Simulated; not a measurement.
## Meshes and cutoff for the phonons of Li (Im-3m, 1 atom in the cell)

Wanted: convergence of the phonons of Li (Im-3m, 1 atom in the cell) against cost.

Program: an electronic-structure code. Level of theory: DFT PBE, scalar-relativistic, plane waves, PAW. Results are calculated unless marked as measured.

### 1. Starting point

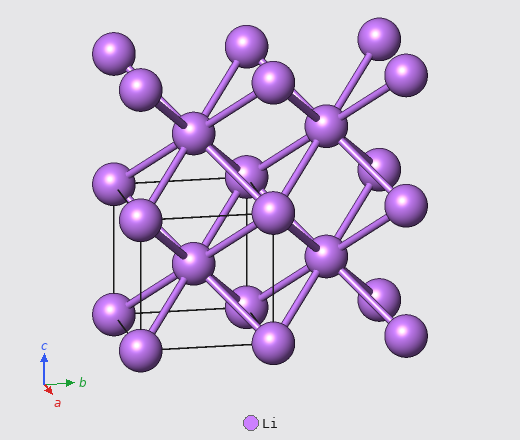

Start, viewed slightly off an axis; lithium purple. 1×2×2 cells are drawn. This picture shows the conventional cell, with its axes. Some periodic images of atoms are drawn too.

### 2. Relaxing to small forces for the phonons

Phonons need a cell at rest on their own settings, so the relaxation is repeated with tight tolerances on forces and stress, using the mesh and the filling of the phonon run that follows.

input.yaml

```yaml
crystal:
  lattice:
    - [-1.7158076011, 1.7158076011, 1.7158076011]
    - [1.7158076011, -1.7158076011, 1.7158076011]
    - [1.7158076011, 1.7158076011, -1.7158076011]
  atoms:
    - { symbol: Li, position: [0.0, 0.0, 0.0] }
kpoints:
  mp_grid: { grid: [16, 16, 16] }
hamiltonian:
  xc: pbe
scf:
  occupations: { method: methfessel_paxton, width: 0.15 }
output:
  forces: true
  stress: true
  eigenvalues: true
relax:
  adjacent_minimum: "off"
  f_tol: 0.001
  max_steps: 60
  cell: { stress_tol: 0.01 }
```

Started as:

```sh
dft run input.yaml --threads 4 --pin off --max-ram 7168MiB --backend cpu --events-out ev --progress --plain --runs-dir out
```

Numbers of over 12 decimals in the logs are rounded to 6 here.

What it wrote:

```text
Engine: dft, aarch64-unknown-linux-gnu
Pseudopotentials: kind: paw
Pseudopotential: Li, paw, valence charge 3, recommended cutoff 420 eV (normal), Li.paw
Functional definition: PBE
  parameter kappa = 0.804
  parameter beta = 0.066725
  exchange = pbe_x(kappa = kappa, mu = beta*pi^2/3)
  correlation = pbe_c(beta = beta)
Crystal: 1 atoms, lattice volume = 20.205 Å³
[...]
--- Relaxed structure (3 steps of the walk, 3 accepted, 1 SCFs on fresh bases) ---
  F+E_penalty+E_count = -204.68687936 eV   max|allowed force component| = 0.000e0 eV/Å   (the final SCF, on the basis selected at the relaxed cell)
  cell:  # Å, volume = 20.2659 Å³
    - [-1.717521, 1.717521, 1.717521]
    - [1.717521, -1.717521, 1.717521]
    - [1.717521, 1.717521, -1.717521]
  atoms:
    - { symbol: Li, position: [0.0, 0.0, 0.0] }
[key lines of the parts left out:]
SCF converged after 4 iterations
Free energy (F): -204.686879 eV
Fermi energy:    1.012334 eV
P = ⅓ Tr σ = -0.0004 GPa (-0.004 kbar)
```

It took 1.3 s on 4 threads of Arm Neoverse V2, shared host; peak memory 0.27 GiB; 4.5 s of CPU time.

Little changed from the start: no atom moved by 0.005 Å and no cell edge by 0.1 %.

This step gave:

```
pressure          : -3.67e-4 GPa
volume per atom   : 20.27 Å³
gap on the k-mesh : 0 eV
```

The forces vanish by symmetry and the pressure is 0.000 GPa, within the tolerances set. The cell now holds 20.27 Å³/atom.

### 3. The dispersion

Stability and thermal properties need the whole zone. Linear response on a 4×4×4 q mesh gives force constants as far as a supercell of that size would.

input.yaml

```yaml
crystal:
  lattice:
    - [-1.7175206876, 1.7175206876, 1.7175206876]
    - [1.7175206876, -1.7175206876, 1.7175206876]
    - [1.7175206876, 1.7175206876, -1.7175206876]
  atoms:
    - { symbol: Li, position: [0.0, 0.0, 0.0] }
kpoints:
  mp_grid: { grid: [16, 16, 16] }
hamiltonian:
  xc: pbe
scf:
  occupations: { method: methfessel_paxton, width: 0.15 }
output:
  eigenvalues: true
phonons:
  method: dfpt
  qmesh: [4, 4, 4]
  temperatures: { t_max: 1000, t_step: 50 }
  qpath:
    path:
      - [[0.0, 0.0, 0.0], [0.5, -0.5, 0.5], [0.0, 0.0, 0.5], [0.0, 0.0, 0.0], [0.25, 0.25, 0.25], [0.5, -0.5, 0.5]]
      - [[0.25, 0.25, 0.25], [0.0, 0.0, 0.5]]
    npoints: 10
```

What it wrote:

```text
[...]
Crystal: 1 atoms, lattice volume = 20.266 Å³
Basis set: ecut = 420 eV, 381 PW (Γ), exchange–correlation on 40×40×40 points (8 copies of the dense FFT grid, shifted against one another)
Bands: 6, of which v1, the nominal top of the filled ones, is band 2 counted from 1 (1 counted from 0)
Symmetry: 48 space group operations
k-points: 145 of 4096
[...]
SCF iter   1: F=—  HF=-204.686884 eV  |F-HF|=—  |Δ(HF+E_count)|=         —  Δρ=1.35e-4  dr2=2.61e-6  ethr=1.77e-3  ⟨swp⟩=4.2  Hψ=6729  notcnv=0
[...]
SCF iter   5: F=-204.686879 eV  HF=-204.686879 eV  |F-HF|=1.99e-13  |Δ(HF+E_count)|=  1.77e-10  S|Δr|=    0.00e0  Δρ=7.59e-8  dr2=4.72e-13  ethr=1.00e-12  ⟨swp⟩=4.6  Hψ=2438  notcnv=0
SCF 1 converged in 5 iterations: F = -204.686879 eV  dr2 = 4.72e-13
[...]
NSCF: frozen V_eff on 145 k-points
[...]
DFPT response loops at q = (0, 0, 0) (fractional): preconditioner auto → Kerker (q_TF=auto, 1.984 Å⁻¹) (partly filled bands, converged f_vac=0.000); β = 1.00, the filter's whole step (`scf.mixing.beta` (0.50) is not read by the response loops under this deck's `scf.mixing.preconditioner`; to damp them name `kerker` or `kerker_dos`, under which they read `scf.mixing.beta`, and type it under 1.00, their step now; both keys bind the ground state too); Broyden in place of MSR1
[...]
SCF converged after 5 iterations
[...]
Free energy (F): -204.686879 eV
[...]
Internal energy: -204.686131 eV  (E = F + TS)
E sigma→0 (E₀):  -204.686692 eV
Entropy (-TS):   -0.000749 eV (-0.749 meV/atom)
Fermi energy:    1.012334 eV
[...]
--- Band table (eV; the first three rows and the last of 145) ---
[...]
--- Phonons (Γ-DFPT): 1 representative perturbation + reference (Σ response iterations 3) ---
  ASR residual: 3.201e-5 → 0.000e0 eV/Å²; symmetrization residual: 1.042e-13 eV/Å²
  ASR residual per site (eV/Å²): 3.20e-5
  Γ frequencies (cm⁻¹): 0.00 0.00 0.00
--- Phonons (arbitrary-q DFPT): 8 irreducible q on the 4×4×4 mesh ---
  q = [0.0000, 0.0000, 0.0000] (star 1, of the zone-centre solve; hermiticity 1.27e-9, symmetrization 3.26e-9): -0.00 -0.00 0.00
  q = [0.0000, 0.0000, 0.2500] (star 12, 2 solved perturbations in 3336 linear systems a pass and spin channel, the states on 2176 of 4096 k-point pairs; hermiticity 3.42e-8, symmetrization 2.06e-8): 32.98 134.05 226.09
[...]
q = [0.2500, 0.2500, 0.2500] (star 2, 1 solved perturbation on 589 of 4096 k-point pairs; hermiticity 3.55e-8, symmetrization 1.77e-8): 261.99 261.99 261.99
[...]
sum rule: each row above includes the acoustic sum rule's correction from the zone centre's row sums; it moved no ω² by more than (1.12 cm⁻¹)²
  mesh force constants: q→R imaginary residual 0.00e0; ASR residual 3.201e-5 → 0.000e0 eV/Å²; symmetrization residual 8.882e-16 eV/Å²
  interpolated dispersion: 62 rows × 3 modes
  density of states and harmonic sums: on the 28×28×28 q-mesh, interpolated from the force constants of a 4×4×4 supercell (no non-analytic term)
  largest difference from the sums on the solved wave vectors: F 4.69e-3 eV, S 1.05e-5 and C_V 3.84e-6 eV/K
  zero-point energy: 0.039697 eV/cell   skipped modes (ω ≤ 0): 7, of them read as no rigid motion or as one in doubt: 4 (2.187e-3 modes/cell left out, lowest -14.96 cm⁻¹)   left out of the sums: 7.74e-4 of the cell's modes: C_V's classical limit lies that fraction below 3 k_B per atom; for a crystal, a wire or a layer, F and S can be off by more, and a phonons.interpolated_qmesh denser along its periods is the remedy for the sampling
```

The job ended after 22 s (4 threads; peak memory 1.1 GiB; 81 s of CPU time).

In the SCF lines HF is the Harris–Foulkes energy and dr2 the Hartree energy of the density residual, in eV; the loop may stop once dr2 is under the threshold and the program's other checks hold. Hψ counts applications of the Hamiltonian.

This step gave:

| Property | Result |
| --- | --- |
| sum-rule residual before enforcement | 3.20e-5 eV/Å² |
| lowest frequency on the path | -14.73 cm⁻¹ |
| highest frequency on the path or at a solved wavevector | 330.8 cm⁻¹ |
| lowest mode on the q mesh (acoustic modes at Γ apart) | 32.98 cm⁻¹ |

Frequencies (cm⁻¹) solved at each irreducible wavevector; negative means imaginary. Frequencies by wavevector, by row:

```csv
q in reciprocal lattice units,star,mode 1,mode 2,mode 3
0 0 0,1,0,0,0
0 0 0.25,12,33,134.1,226.1
0 0 -0.5,6,40.3,183.7,317.9
0 0.25 0.25,24,126.4,248.3,299.4
0.25 0.25 0.25,2,262,262,262
0.25 0.25 -0.25,6,212.1,225,225
0.25 -0.5 -0.5,12,216,282.1,312.3
-0.5 -0.5 -0.5,1,330.8,330.8,330.8
```

Interpolated from a 4×4×4 q mesh. Phonon branches along the path, in cm⁻¹:

| point | branch 1 | branch 2 | branch 3 |
| --- | --- | --- | --- |
| Γ | 0 | 0 | 0 |
| H | 331 | 331 | 331 |
| N | 40 | 184 | 318 |
| Γ | 0 | 0 | 0 |
| P | 262 | 262 | 262 |
| H | 331 | 331 | 331 |
| jump to P | 262 | 262 | 262 |
| N | 40 | 184 | 318 |

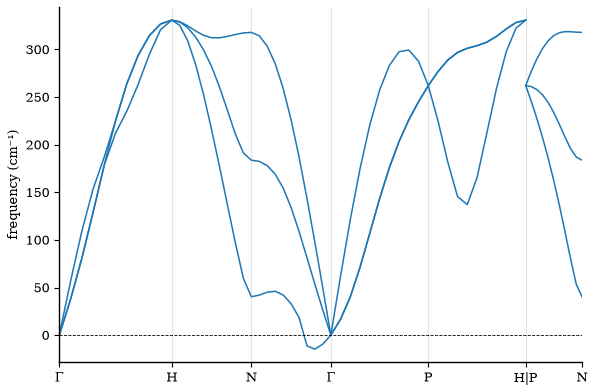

Phonon branches along the path.

Symmetry leaves 8 wavevectors to solve. The lowest mode among them, the acoustic zeros apart, lies at q = (0, 0, 0.25) and is real, 33.0 cm⁻¹. Between them the interpolated path dips to 15i cm⁻¹.

### 4. Another q mesh, q mesh 2×2×2

The q mesh is changed to 2×2×2, to see how far the force constants must reach.

input.yaml, as its differences from that of step 3:

```diff
@@ -17,3 +17,3 @@
   method: dfpt
-  qmesh: [4, 4, 4]
+  qmesh: [2, 2, 2]
   temperatures: { t_max: 1000, t_step: 50 }
```

What it wrote:

```text
[...]
Crystal: 1 atoms, lattice volume = 20.266 Å³
Basis set: ecut = 420 eV, 381 PW (Γ), exchange–correlation on 40×40×40 points (8 copies of the dense FFT grid, shifted against one another)
Bands: 6, of which v1, the nominal top of the filled ones, is band 2 counted from 1 (1 counted from 0)
Symmetry: 48 space group operations
k-points: 145 of 4096
[...]
SCF iter   1: F=—  HF=-204.686884 eV  |F-HF|=—  |Δ(HF+E_count)|=         —  Δρ=1.35e-4  dr2=2.61e-6  ethr=1.77e-3  ⟨swp⟩=4.2  Hψ=6729  notcnv=0
[...]
SCF iter   5: F=-204.686879 eV  HF=-204.686879 eV  |F-HF|=1.99e-13  |Δ(HF+E_count)|=  1.77e-10  S|Δr|=    0.00e0  Δρ=7.59e-8  dr2=4.72e-13  ethr=1.00e-12  ⟨swp⟩=4.6  Hψ=2438  notcnv=0
SCF 1 converged in 5 iterations: F = -204.686879 eV  dr2 = 4.72e-13
[...]
SCF converged after 5 iterations
[...]
Free energy (F): -204.686879 eV
[...]
Internal energy: -204.686131 eV  (E = F + TS)
E sigma→0 (E₀):  -204.686692 eV
Entropy (-TS):   -0.000749 eV (-0.749 meV/atom)
Fermi energy:    1.012334 eV
[...]
--- Band table (eV; the first three rows and the last of 145) ---
[...]
ASR residual: 3.201e-5 → 0.000e0 eV/Å²; symmetrization residual: 1.042e-13 eV/Å²
  ASR residual per site (eV/Å²): 3.20e-5
  Γ frequencies (cm⁻¹): 0.00 0.00 0.00
--- Phonons (arbitrary-q DFPT): 3 irreducible q on the 2×2×2 mesh ---
[...]
interpolated dispersion: 62 rows × 3 modes
[...]
zero-point energy: 0.037693 eV/cell   skipped modes (ω ≤ 0): 3   left out of the sums: 5.69e-5 of the cell's modes: C_V's classical limit lies that fraction below 3 k_B per atom; for a crystal, a wire or a layer, F and S can be off by more, and a phonons.interpolated_qmesh denser along its periods is the remedy for the sampling
```

Wall time 4.1 s (4 threads); peak memory 0.49 GiB.

This step gave:

```
lowest frequency on the path                          : 0 cm⁻¹
mean frequency                                        : 202.7 cm⁻¹
lowest mode on the q mesh (acoustic modes at Γ apart) : 40.32 cm⁻¹
```

Frequencies (cm⁻¹) solved at each irreducible wavevector; negative means imaginary. Frequencies by wavevector, by row:

```csv
q in reciprocal lattice units,star,mode 1,mode 2,mode 3
0 0 0,1,0,0,0
0 0 -0.5,6,40.3,183.7,317.9
-0.5 -0.5 -0.5,1,330.8,330.8,330.8
```

Interpolated from a 2×2×2 q mesh, rough between the solved points. The phonon branches at the labelled points (cm⁻¹):

```
    point  branch 1  branch 2  branch 3
        Γ         0         0         0
        H       331       331       331
        N        40       184       318
        Γ         0         0         0
        P       202       202       202
        H       331       331       331
jump to P       202       202       202
        N        40       184       318
```

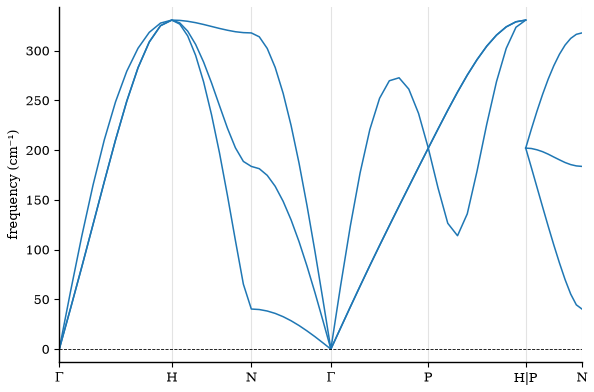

Phonon branches along the path.

The highest branch reaches 331 cm⁻¹ on this path, at H. No branch goes imaginary on this path.

### 5. Another q mesh, k-mesh 18×18×18, q mesh 3×3×3

The q mesh is changed to 3×3×3, to see how far the force constants must reach; the k mesh is 18×18×18, against 16×16×16 in the base run, so that the q mesh divides it.

input.yaml, as its differences from that of step 4:

```diff
@@ -8,3 +8,3 @@
 kpoints:
-  mp_grid: { grid: [16, 16, 16] }
+  mp_grid: { grid: [18, 18, 18] }
 hamiltonian:
@@ -17,3 +17,3 @@
   method: dfpt
-  qmesh: [2, 2, 2]
+  qmesh: [3, 3, 3]
   temperatures: { t_max: 1000, t_step: 50 }
```

What it wrote:

```text
[...]
Crystal: 1 atoms, lattice volume = 20.266 Å³
Basis set: ecut = 420 eV, 381 PW (Γ), exchange–correlation on 40×40×40 points (8 copies of the dense FFT grid, shifted against one another)
Bands: 6, of which v1, the nominal top of the filled ones, is band 2 counted from 1 (1 counted from 0)
Symmetry: 48 space group operations
k-points: 195 of 5832
[...]
E sigma→0 (E₀):  -204.687009 eV
Entropy (-TS):   -0.000323 eV (-0.323 meV/atom)
Fermi energy:    1.027598 eV
[...]
--- Band table (eV; the first three rows and the last of 195) ---
[...]
ASR residual: 4.430e-5 → 0.000e0 eV/Å²; symmetrization residual: 1.232e-13 eV/Å²
  ASR residual per site (eV/Å²): 4.43e-5
  Γ frequencies (cm⁻¹): 0.00 0.00 0.00
--- Phonons (arbitrary-q DFPT): 4 irreducible q on the 3×3×3 mesh ---
[...]
interpolated dispersion: 62 rows × 3 modes
[...]
[key lines of the parts left out:]
SCF converged after 5 iterations
Free energy (F): -204.687090 eV
```

The job ended after 15 s (4 threads; peak memory 0.88 GiB).

### 6. Another q mesh, k-mesh 18×18×18, q mesh 6×6×6

The q mesh is changed to 6×6×6, to see how far the force constants must reach; the k mesh is 18×18×18, against 16×16×16 in the base run, so that the q mesh divides it.

input.yaml, as its differences from that of step 5:

```diff
@@ -17,3 +17,3 @@
   method: dfpt
-  qmesh: [3, 3, 3]
+  qmesh: [6, 6, 6]
   temperatures: { t_max: 1000, t_step: 50 }
```

What it wrote:

```text
[...]
Crystal: 1 atoms, lattice volume = 20.266 Å³
Basis set: ecut = 420 eV, 381 PW (Γ), exchange–correlation on 40×40×40 points (8 copies of the dense FFT grid, shifted against one another)
Bands: 6, of which v1, the nominal top of the filled ones, is band 2 counted from 1 (1 counted from 0)
Symmetry: 48 space group operations
k-points: 195 of 5832
[...]
ASR residual: 4.430e-5 → 0.000e0 eV/Å²; symmetrization residual: 1.232e-13 eV/Å²
  ASR residual per site (eV/Å²): 4.43e-5
  Γ frequencies (cm⁻¹): 0.00 0.00 0.00
--- Phonons (arbitrary-q DFPT): 16 irreducible q on the 6×6×6 mesh ---
[...]
q = [0.0000, 0.1667, 0.3333] (star 48, 3 solved perturbations on 5832 of 5832 k-point pairs: no pair is spared here; hermiticity 2.64e-8, symmetrization 7.15e-20): 118.31 235.44 306.85
[...]
interpolated dispersion: 62 rows × 3 modes
[...]
[key lines of the parts left out:]
SCF converged after 5 iterations
Free energy (F): -204.687090 eV
Fermi energy:    1.027598 eV
```

The job ended after 94 s (4 threads; peak memory 1.4 GiB).

### 7. The series together

Times are for 4 threads of Arm Neoverse V2, shared host. The runs compared:

```csv
no.,q mesh,k-mesh,lowest frequency on the path (cm⁻¹),time,memory (GiB)
1,2×2×2,16×16×16,0,4.1 s,0.49
2,3×3×3,18×18×18,-46.14,15 s,0.88
3,6×6×6,18×18×18,0,94 s,1.4
```

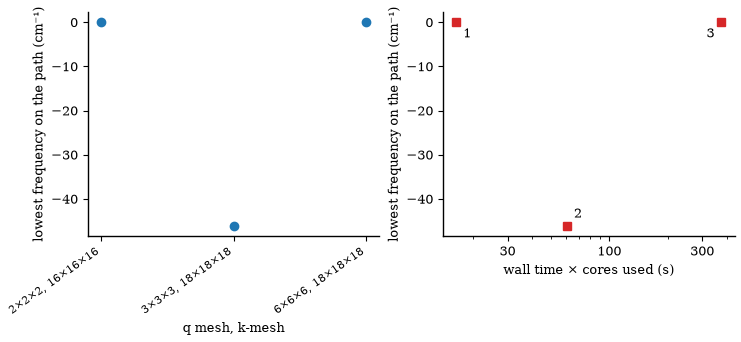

The series as plots; the last panel sets the first result against cost, with the runs numbered as in the table.

The phonon density of states has structure finer than the step of the table below, so its rows give means over 20 cm⁻¹, whole bins alone (the curve runs from 2.5 to 332 cm⁻¹). Peaks (cm⁻¹: height): 2×2×2, 16×16×16 112.5: 0.0114, 187.5: 0.0143, 312.5: 0.0171; 3×3×3, 18×18×18 307.5: 0.0198; 6×6×6, 18×18×18 302.5: 0.0341.

The runs together. Table of phonon density of states by wavenumber; means over each step; values in 1/cm⁻¹/cell:

```csv
wavenumber (cm⁻¹),"2×2×2, 16×16×16","3×3×3, 18×18×18","6×6×6, 18×18×18"
20,5.3e-4,0.00103,3.2e-4
40,0.00297,0.00187,0.00199
60,0.00554,0.00318,0.00401
80,0.00746,0.00512,0.00548
100,0.00981,0.00718,0.00684
120,0.00962,0.00903,0.00888
140,0.00817,0.0104,0.0100
160,0.00882,0.00953,0.00852
180,0.0120,0.0113,0.00910
200,0.0121,0.0109,0.0100
220,0.00965,0.0104,0.0105
240,0.00922,0.0102,0.0118
260,0.0107,0.00988,0.0129
280,0.0152,0.0104,0.0136
300,0.0165,0.0166,0.0259
320,0.0114,0.0181,0.00999
```

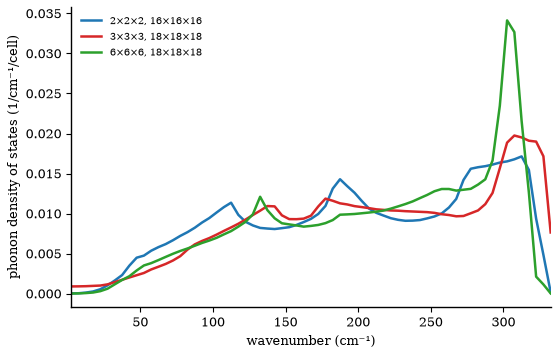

Phonon density of states, plotted against wavenumber.

### 8. Another k mesh, k-mesh 6×6×6, q mesh 2×2×2

The k mesh is changed to 6×6×6 on a small fixed q mesh, to find the coarsest that serves.

input.yaml, as its differences from that of step 6:

```diff
@@ -8,3 +8,3 @@
 kpoints:
-  mp_grid: { grid: [18, 18, 18] }
+  mp_grid: { grid: [6, 6, 6] }
 hamiltonian:
@@ -17,3 +17,3 @@
   method: dfpt
-  qmesh: [6, 6, 6]
+  qmesh: [2, 2, 2]
   temperatures: { t_max: 1000, t_step: 50 }
```

What it wrote:

```text
[...]
Crystal: 1 atoms, lattice volume = 20.266 Å³
Basis set: ecut = 420 eV, 381 PW (Γ), exchange–correlation on 40×40×40 points (8 copies of the dense FFT grid, shifted against one another)
Bands: 6, of which v1, the nominal top of the filled ones, is band 2 counted from 1 (1 counted from 0)
Symmetry: 48 space group operations
k-points: 16 of 216
[...]
SCF iter   1: F=—  HF=-204.650482 eV  |F-HF|=—  |Δ(HF+E_count)|=         —  Δρ=1.66e-4  dr2=4.53e-6  ethr=1.77e-3  ⟨swp⟩=4.2  Hψ=729  notcnv=0
[...]
SCF iter   5: F=-204.650479 eV  HF=-204.650479 eV  |F-HF|=2.73e-12  |Δ(HF+E_count)|=  1.40e-10  S|Δr|=    0.00e0  Δρ=1.42e-7  dr2=2.49e-12  ethr=1.00e-12  ⟨swp⟩=4.8  Hψ=280  notcnv=0
SCF 1 converged in 5 iterations: F = -204.650479 eV  dr2 = 2.49e-12
[...]
SCF converged after 5 iterations
[...]
Free energy (F): -204.650479 eV
[...]
Internal energy: -204.641640 eV  (E = F + TS)
E sigma→0 (E₀):  -204.648270 eV
Entropy (-TS):   -0.008840 eV (-8.840 meV/atom)
Fermi energy:    1.041313 eV
[...]
--- Band table (eV; the first three rows and the last of 16) ---
[...]
ASR residual: 6.810e-5 → 0.000e0 eV/Å²; symmetrization residual: 5.203e-14 eV/Å²
  ASR residual per site (eV/Å²): 6.81e-5
  Γ frequencies (cm⁻¹): 0.00 0.00 0.00
--- Phonons (arbitrary-q DFPT): 3 irreducible q on the 2×2×2 mesh ---
[...]
interpolated dispersion: 62 rows × 3 modes
[...]
```

It took 0.72 s on 4 threads; peak memory 0.29 GiB; 1.9 s of CPU time.

The run finished; it serves as a test, and its numbers are not taken as the result.

### 9. Another k mesh, k-mesh 8×8×8, q mesh 2×2×2

The k mesh is changed to 8×8×8 on a small fixed q mesh, to find the coarsest that serves.

input.yaml, as its differences from that of step 8:

```diff
@@ -8,3 +8,3 @@
 kpoints:
-  mp_grid: { grid: [6, 6, 6] }
+  mp_grid: { grid: [8, 8, 8] }
 hamiltonian:
```

What it wrote:

```text
[...]
Crystal: 1 atoms, lattice volume = 20.266 Å³
Basis set: ecut = 420 eV, 381 PW (Γ), exchange–correlation on 40×40×40 points (8 copies of the dense FFT grid, shifted against one another)
Bands: 6, of which v1, the nominal top of the filled ones, is band 2 counted from 1 (1 counted from 0)
Symmetry: 48 space group operations
k-points: 29 of 512
[...]
SCF iter   1: F=—  HF=-204.674872 eV  |F-HF|=—  |Δ(HF+E_count)|=         —  Δρ=1.42e-4  dr2=3.03e-6  ethr=1.77e-3  ⟨swp⟩=4.0  Hψ=1327  notcnv=0
[...]
SCF iter   5: F=-204.674867 eV  HF=-204.674867 eV  |F-HF|=3.13e-13  |Δ(HF+E_count)|=  1.96e-10  S|Δr|=    0.00e0  Δρ=5.59e-8  dr2=3.98e-13  ethr=1.00e-12  ⟨swp⟩=4.8  Hψ=515  notcnv=0
SCF 1 converged in 5 iterations: F = -204.674867 eV  dr2 = 3.98e-13
[...]
SCF converged after 5 iterations
[...]
Free energy (F): -204.674867 eV
[...]
Internal energy: -204.671872 eV  (E = F + TS)
E sigma→0 (E₀):  -204.674119 eV
Entropy (-TS):   -0.002995 eV (-2.995 meV/atom)
Fermi energy:    1.064293 eV
[...]
--- Band table (eV; the first three rows and the last of 29) ---
[...]
ASR residual: 1.895e-6 → 0.000e0 eV/Å²; symmetrization residual: 8.527e-14 eV/Å²
  ASR residual per site (eV/Å²): 1.89e-6
  Γ frequencies (cm⁻¹): 0.00 0.00 0.00
--- Phonons (arbitrary-q DFPT): 3 irreducible q on the 2×2×2 mesh ---
[...]
interpolated dispersion: 62 rows × 3 modes
[...]
```

Run time: 1 s. Hardware: 4 threads; peak memory 0.32 GiB.

The run finished; it serves as a test, and its numbers are not taken as the result.

[end of part 1 of 2]

[Logs are printed without paths, hosts, clocks, repeated set-up lines and the standing remarks that a program may print on its own settings, such as how far it seeks lower states.]

[Hosts, paths, dates, database ids (printed as entryN), source tags and the programs' standing remarks are cut or masked in the printed files.]
